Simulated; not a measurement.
Below: the site moment of NiHO2, space group P3m1.

Computed with an electronic-structure code: PBEsol with U = 6 eV on Ni d; plane-wave spin-polarised DFT, collinear, default PAW files, self-consistent single point. Settings: cutoff 420 eV, 12×6×8 k-mesh, Fermi-Dirac occupations, smearing width 0.1 eV, search for lower states off, initial order antiferro q=(0,1/2,0) +-, supercell matrix ([1, 0, 0], [0, 2, 0], [0, 0, 1]), start orbitals matrices of the lowest run so far, starting moments 2 -2 0 0 0 0 0 0 μB. The program's warnings: filled band counts differ across k points. Functional: PBEsol with U = 6 eV on Ni d. The state is antiferromagnetic and need not be the lowest. The cell is a computed entry of a database, at its computed volume; whether it is the phase that this substance takes at low temperature was not checked, so the results belong to this structure alone. The program's own search for lower states was off in the run that this rests on. This state has no gap, for one spin at least. Whether the real crystal is a metal was not checked: correlation or a distortion that this level or cell lacks can open a gap in such compounds, and a U can create order in a metal.

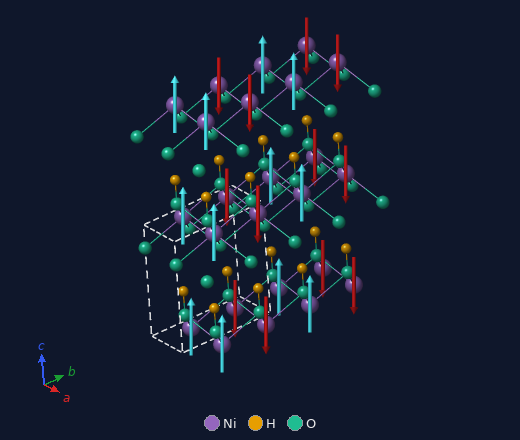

Site moment as arrows, the longest 1.35 μB. Up and down stand for the sign. Arrows give size and sign along the axis of quantisation, drawn up and down the page. The two directions have two colours. Bonds to atoms that aren't drawn are left out. 2×2×2 cells are drawn. Some periodic images of atoms are drawn too.

**Question.** What does this show?

Opposed moments of equal size cancel, so the cell has no net moment. Symmetry leaves 4 kinds of site among the 8 atoms, and equivalent atoms carry values of equal size. Of the site moment by atom, the largest in size is 1.35 μB, on Ni1.

The run (SCF, PBEsol+U, spin-polarised, NiHO2, 8 atoms, k-mesh 12×6×8, cutoff 420 eV) took 47 s on 2 threads of Arm Neoverse V1, shared host.

[Hosts, paths, dates, database ids (printed as entryN), source tags and the programs' standing remarks are cut or masked in the printed files.]

[Where a cell is said to come from a database of computed structures, the database is the Materials Project.]
